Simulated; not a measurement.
# Vibrational spectrum of crystalline Si

Si, cubic, space group Fd3̄m (No. 227), a = 5.400 Å. The plot shows phonons computed with LDA in Quantum ESPRESSO and phonopy by finite displacements in a 3 × 3 × 3 supercell (a plane-wave cutoff of 544 eV and 9 × 9 × 9 k-points for the unit cell), at the computed lattice constants. The density of states is smoothed a little.

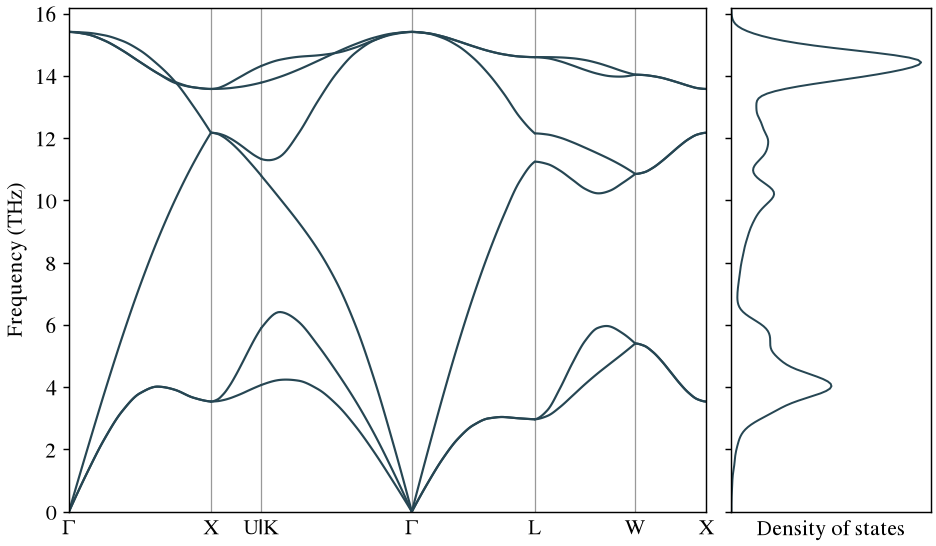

The primitive cell holds two atoms, which makes six branches: three acoustic ones and three optical ones. The density of states peaks near 14.42 THz; half of all modes lie below 11.21 THz. With these modes the heat capacity at 300 K is 80 % of the Dulong–Petit value.

| point | frequencies (THz) |
| --- | --- |
| Γ | 0.00 (3×), 15.41 (3×) |
| X | 3.54 (2×), 12.17 (2×), 13.58 (2×) |
| U | 4.07, 5.90, 10.80, 11.33, 13.78, 14.32 |
| K | 4.07, 5.90, 10.79, 11.33, 13.78, 14.32 |
| L | 2.97 (2×), 11.24, 12.15, 14.60 (2×) |
| W | 5.40 (2×), 10.85 (2×), 14.04 (2×) |

The crystal structure behind this run, an ordinary form of Si, was measured under non-ambient conditions.

Wall times in the study that this comes from, which may hold more runs than are used here (Quantum ESPRESSO's pw.x, LDA, Si, cutoff 40 Ry), all on 8 MPI ranks of Arm Neoverse N1, shared host:

| run | atoms | k-mesh | supercell | wall time |
| --- | --- | --- | --- | --- |
| SCF | 2 | 6×6×6 | – | 2 s |
| cell relaxation | 2 | 10×10×10 | – | 8.1 s |
| SCF | 2 | 12×12×12 | – | 3.2 s |
| SCF | 54 in the unit cell | 3×3×3 | 3×3×3 | 21 min |

[This study's Quantum ESPRESSO runs used version 7.5.]
